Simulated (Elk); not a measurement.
# Run report: InSb, single-point calculation

The run: single-point calculation of InSb (2 atoms in the cell). Method and program: DFT, LDA (Perdew-Wang), all-electron APW+lo, Dirac cores, scalar-relativistic bands; ground state, no spin polarisation (Elk 11.2.3 (patched build)).

The structure derives from an entry of the Crystallography Open Database. It belongs to a series of runs on one base structure; here: lmaxo = 4.

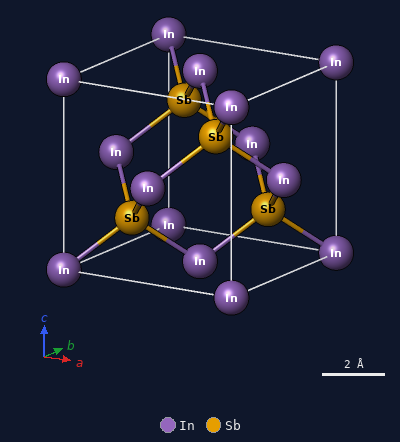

Fig. 1: The structure (ball-and-stick view of the cell 4 times as large as that of the calculation, set on its symmetry axes, seen at an oblique angle). Near neighbours in the crystal (not all of them lie inside the picture): In has 4 Sb at 2.81 Å; Sb has 4 In at 2.81 Å.

Input (elk.in)
```
tasks
  0

xctype
  3

rgkmax
  7.5

gmaxvr
  14.0

lmaxapw
  9

lmaxo
  4

lmaxi
  2

nrmtscf
  1.5

lradstp
  4

nempty
  5

epspot
  1e-06

epsengy
  0.0001

maxscl
  150

swidth
  0.001

sppath
  './'

avec
  0.00000000000 6.12101189028 6.12101189028
  6.12101189028 0.00000000000 6.12101189028
  6.12101189028 6.12101189028 0.00000000000

atoms
  2
  'In.in'
  1
  0.000000000000 0.000000000000 0.000000000000   0.000 0.000 0.000
  'Sb.in'
  1
  0.750000000000 0.750000000000 0.750000000000   0.000 0.000 0.000

ngridk
  6 6 6
```

Hardware: 1 thread of Arm Neoverse V1, 24 GiB of memory available, shared host.

Run as:
```bash
OMP_NUM_THREADS=1 elk
```

Standard output
```
┌─────────────────────────────────┐
│ Elk code version 11.2.3 started │
└─────────────────────────────────┘

┌──────────────────┐
│ Current task : 0 │
└──────────────────┘

Warning(gndstate): core states of species 1 leak from the muffin-tin :   0.3244109623E-03

Warning(gndstate): core states of species 2 leak from the muffin-tin :   0.1863310958E-02

┌──────────────────┐
│ Elk code stopped │
└──────────────────┘
```

INFO.OUT (set-up, first and last loops)
```
┌─────────────────────────┐
│ Elk code version 11.2.3 │
└─────────────────────────┘

All units are atomic (Hartree, Bohr, etc.)

┌─────────────────────────────────────────────────┐
│ Ground-state run starting from atomic densities │
└─────────────────────────────────────────────────┘

Lattice vectors :
   0.000000000       6.121011890       6.121011890
   6.121011890       0.000000000       6.121011890
   6.121011890       6.121011890       0.000000000

Reciprocal lattice vectors :
 -0.5132472718      0.5132472718      0.5132472718
  0.5132472718     -0.5132472718      0.5132472718
  0.5132472718      0.5132472718     -0.5132472718

Unit cell volume      :    458.6692921
Brillouin zone volume :   0.5408040559

Muffin-tin inner radius fraction :   0.1000000000E-01

Nuclei treated as point charges

Species : 1 (In)
 parameters loaded from : In.in
 name : indium
 nuclear charge    :   -49.00000000
 electronic charge :    49.00000000
 atomic mass :    209300.4102
 muffin-tin radius :    2.440000000
 number of radial points in muffin-tin :    897
 inner part over the whole radius :   0.9316902552E-02
 number on inner part of muffin-tin    :    641
 approximate nuclear radius :   0.8768807633E-04
 number of mesh points to nuclear radius :    337
 atomic positions (lattice), magnetic fields (Cartesian) :
  1 :   0.00000000  0.00000000  0.00000000    0.00000000  0.00000000  0.00000000

Species : 2 (Sb)
 parameters loaded from : Sb.in
 name : antimony
 nuclear charge    :   -51.00000000
 electronic charge :    51.00000000
 atomic mass :    221954.9021
 muffin-tin radius :    2.440000000
 number of radial points in muffin-tin :    897
 inner part over the whole radius :   0.9966864813E-02
 number on inner part of muffin-tin    :    645
 approximate nuclear radius :   0.8886795689E-04
 number of mesh points to nuclear radius :    338
 atomic positions (lattice), magnetic fields (Cartesian) :
  1 :   0.75000000  0.75000000  0.75000000    0.00000000  0.00000000  0.00000000

Total number of atoms per unit cell :    2
Total muffin-tin volume :    121.6993011
 ratio of muffin-tin to unit cell volume :   0.2653312597

Spin treatment :
 spin-unpolarised

Number of Bravais lattice symmetries :   48
Number of crystal symmetries         :   24
Crystal has no inversion symmetry
Complex Hermitian eigensolver will be used

k-point grid :      6     6     6
k-point offset :    0.000000000       0.000000000       0.000000000
k-point set is reduced with full crystal symmetry group
Total number of k-points :       22

Muffin-tin radius times maximum |G+k| :    7.500000000
 using average radius
Maximum |G+k| for APW functions       :    3.073770492
Maximum (1/2)|G+k|²                   :    4.724032518
Maximum |G| for potential and density :    14.00000000
Constant for pseudocharge density :    9
 order of it for each species :   14  14
 order of it for pair densities of each species (exact exchange by exxq0 0: 14) :   11  11
Radial integration step length :    4

G-vector grid sizes :     40    40    40
Number of G-vectors :    21331

Maximum angular momentum used for
 APW functions            :    9
 outer part of muffin-tin :    4
 inner part of muffin-tin :    2

Total nuclear charge    :   -100.0000000
Total core charge       :    66.00000000
Total valence charge    :    34.00000000
Total excess charge     :    0.000000000
Total electronic charge :    100.0000000

Effective Wigner radius, rₛ :    1.030711255

Number of empty states         :     10
Total number of valence states :     28
Total number of core states    :     66

Third-order local-orbitals added for an l without core states : T
Total number of local-orbitals :     32

Exchange-correlation functional :      3     0     0
 Perdew-Wang/Ceperley-Alder, Phys. Rev. B 45, 13244 (1992)
 gradient requirement :    0
 local density approximation (LDA)

Smearing type :    3
 Fermi-Dirac
Smearing width :   0.1000000000E-02
Effective electronic temperature (K) :    315.7750248

Mixing type :    3
 Broyden mixing, J. Phys. A: Math. Gen. 17, L317 (1984)

Kohn-Sham potential initialised from atomic data

┌──────────────────────────────┐
│ Self-consistent loop started │
└──────────────────────────────┘

┌─────────────────┐
│ Loop number : 1 │
└─────────────────┘

Energies :
 Fermi                       :     0.58703782302042E-01
 sum of occupied eigenvalues :     -7475.3652618649
 electron kinetic            :      13005.450868138
 core electron kinetic       :      12647.036104853
 Coulomb                     :     -25042.123468391
 Coulomb potential           :     -20052.397370859
 nuclear-nuclear             :     -1100.3718239646
 electron-nuclear            :     -27851.718184352
 Hartree                     :      3909.9665399248
 Madelung                    :     -15015.924782962
 xc potential                :     -428.41875914342
 exchange                    :     -310.36173892010
 correlation                 :     -9.5752198654462
 electron entropic           :    -0.17779031270570E-04
 total energy                :     -12356.609576818

Charges :
 core                        :    66.00000000
 valence                     :    34.00000000
 interstitial                :    4.257729792
 muffin-tins (core leakage)
  species : 1 (In)
   atom 1                    :    46.97184299     (  0.3377211698E-03)
  species : 2 (Sb)
   atom 1                    :    48.77042722     (  0.1911640205E-02)
 total in muffin-tins        :    95.74227021
 total calculated charge     :    99.99723494
 total charge                :    100.0000000
 error                       :   0.2765064459E-02

[... loops left out ...]

┌──────────────────┐
│ Loop number : 15 │
└──────────────────┘

Energies :
 Fermi                       :     0.14421910266208
 sum of occupied eigenvalues :     -7469.0739440333
 electron kinetic            :      13007.652977097
 core electron kinetic       :      12647.741544443
 Coulomb                     :     -25043.901890839
 Coulomb potential           :     -20052.341076748
 nuclear-nuclear             :     -1100.3718239646
 electron-nuclear            :     -27855.342830812
 Hartree                     :      3911.8127639384
 Madelung                    :     -15017.731352464
 xc potential                :     -424.38584438221
 exchange                    :     -310.43953554401
 correlation                 :     -9.5763635037297
 electron entropic           :    -0.17685520831048E-04
 total energy                :     -12356.264830475

Charges :
 core                        :    66.00000000
 valence                     :    34.00000000
 interstitial                :    4.287953737
 muffin-tins (core leakage)
  species : 1 (In)
   atom 1                    :    47.05318546     (  0.3244109623E-03)
  species : 2 (Sb)
   atom 1                    :    48.65886080     (  0.1863310958E-02)
 total in muffin-tins        :    95.71204626
 total calculated charge     :    99.99732219
 total charge                :    100.0000000
 error                       :   0.2677805025E-02

┌──────────────────────────────┐
│ Self-consistent loop stopped │
└──────────────────────────────┘

Warning : core states of species 1 leak from the muffin-tin :   0.3244109623E-03

Warning : core states of species 2 leak from the muffin-tin :   0.1863310958E-02

Wrote STATE.OUT
```

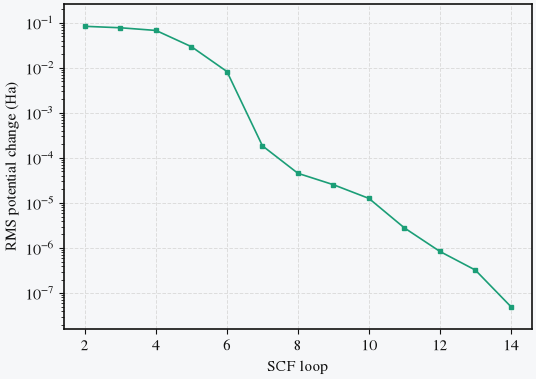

Fig. 2: Convergence of the self-consistent field: RMS potential change against the SCF loop. The residual falls at every step.

Summary

- outcome: converged
- space group (tolerance 0.01 Å): F-43m (216)
- total energy: −12356.264830 hartree
- Fermi energy: 0.144219 hartree
- wall time: 15 s
- peak memory: 0.06 GiB

Notes

Settings chosen away from the usual ones: lmaxo = 4. These settings are looser than, or depart from, a standard set-up, so the numbers are not reference values for this system. The program warns: core states of species 1 leak from the muffin-tin; core states of species 2 leak from the muffin-tin.
